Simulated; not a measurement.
This input was run:

```
crystal:
  lattice:
    - [3.1472024722, 0.0, 0.0]
    - [-1.5736012361, 4.2282262513, 0.0]
    - [0.0, 0.0, 26.2534370937]
  atoms:
    - { symbol: W, position: [0.4093849517, 0.8187594046, 0.3097999615] }
    - { symbol: P, position: [0.6943884695, 0.3882881662, 0.2855356493] }
    - { symbol: P, position: [0.8464567254, 0.6928736947, 0.373036372] }
    - { symbol: W, position: [0.121391875, 0.2428254223, 0.3858307977] }
    - { symbol: P, position: [0.5404862267, 0.0809150862, 0.4517530986] }
    - { symbol: P, position: [0.2838232098, 0.5677016891, 0.4659756429] }
    - { symbol: W, position: [0.6947145508, 0.3894408468, 0.5315384134] }
    - { symbol: P, position: [-0.0189172951, -0.0378542818, 0.5566304582] }
    - { symbol: P, position: [0.2673081877, 0.5351196688, 0.6106111207] }
    - { symbol: W, position: [0.5548229693, 0.1100420698, 0.6309757397] }
    - { symbol: P, position: [0.9693578016, 0.9383753121, 0.7014782635] }
    - { symbol: P, position: [0.6590190394, 0.3179863449, 0.7189983361] }
basis:
  ecutwfc: 420
kpoints:
  mp_grid: { grid: [12, 8, 1] }
  band_path:
    path: [[0.5, 0, 0], [0, 0, 0], [0, 0.5, 0], [0.5, 0.5, 0], [0, 0, 0]]
    npoints: 12
hamiltonian:
  xc: pbesol
scf:
  occupations: { method: gaussian, width: 0.1 }
  n_extra_bands: 30
output:
  forces: true
  eigenvalues: true
  populations: true
  fatbands: true
  write_density: true
  write_potential: true
  elf: true
  volumetric_format: npy
efield:
  axis: 3
  dipole_correction: true
  ramp_width: 0.04
```

Launched with:
```bash
dft run input.yaml --threads 2 --pin off --max-ram 5632MiB --backend cpu --events-out ev --progress --plain --runs-dir out
```

What does the potential across the slab give for the work function?

The work function is 4.89 eV at the right face and 5.13 eV at the left. The vacuum levels differ by 0.24 eV, so the slab carries a dipole along its normal. The outermost atoms are 11.4 Å apart, which leaves 14.9 Å of vacuum in a cell 26.3 Å high.

Spin-orbit coupling is left out, which matters for W.

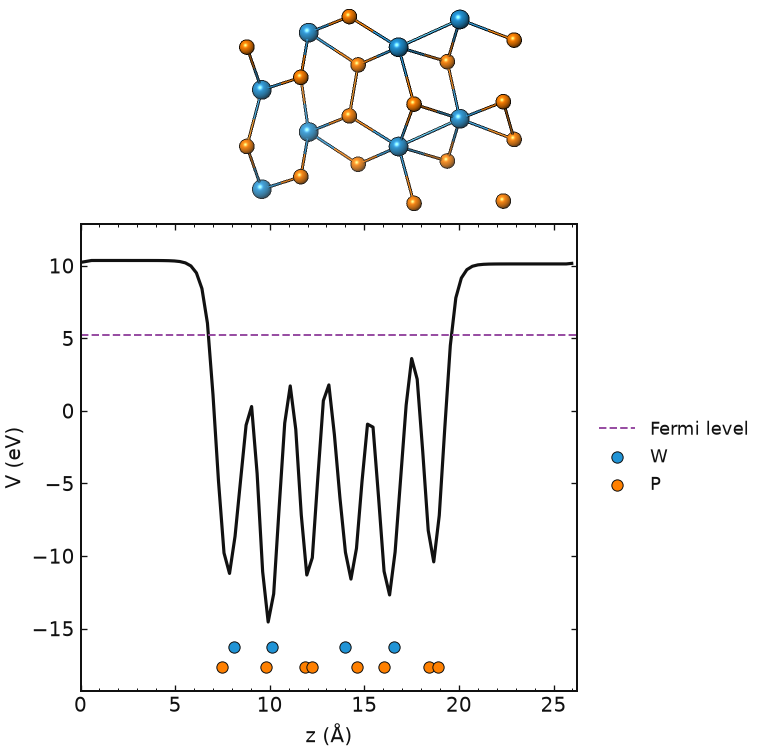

Plane-averaged electrostatic potential energy of an electron across the slab; circles at the bottom mark the heights of the atoms. The structure is drawn too.

Timing: the PBEsol single point behind this (12 atoms in its input) took 2.9 min on 2 threads of Arm Neoverse V2, with a peak memory of 1.4 GiB. The host was shared, and the program was a development build.
